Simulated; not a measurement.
# Which axis? Three views of ZnGeP₂

ZnGeP₂ in the tetragonal space group I4̄2d; a = 5.374 Å and c = 10.625 Å. This is the relaxed structure, by LDA.

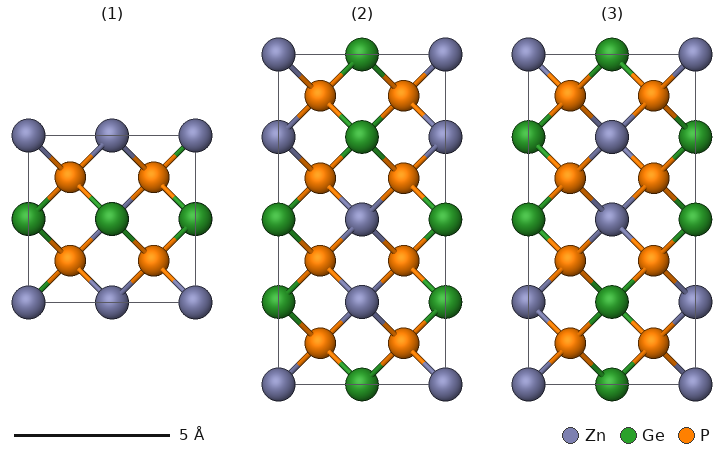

**Which panel looks down c?** Panel (1). Down c the outline of a tetragonal cell is a square, 5.37 Å on a side. The other two show rectangles of 5.37 by 10.62 Å.

Atoms that lie behind one another merge in such a view: the 31 balls drawn show at 23 places down a, 23 places down b and 13 places down c.

Run time: 54 s on 4 threads of Intel Xeon Platinum 8124M at 3.00GHz (Skylake/Cascade Lake), shared host (cell relaxation, LDA, ZnGeP2, 8 atoms, k-mesh 12×12×12, cutoff 420 eV).
